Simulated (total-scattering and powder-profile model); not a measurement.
# BaFeO₃: G(r) from the crystal structure

BaFeO₃ in the cubic space group Pm3̄m; a = 4.020 Å. Total scattering of neutrons by this structure would give the G(r) below, computed and cut at Q = 25 Å⁻¹.

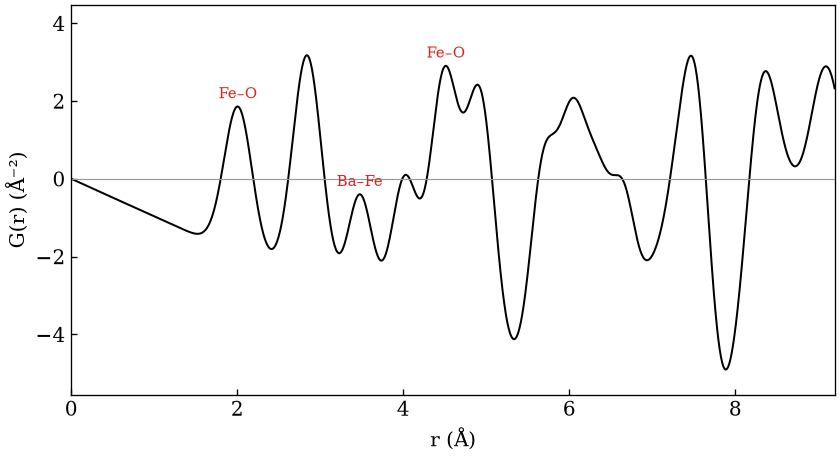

Fe–O pairs make the first peak, at 2.00 Å. In the structure Fe has six O neighbours at 2.01 Å. Next come Ba–O pairs at 2.84 Å and O–O pairs at 2.84 Å. Below the first distance there are no pairs, so G(r) falls along −4πρ₀r, here with ρ₀ = 0.077 atoms/Å³.
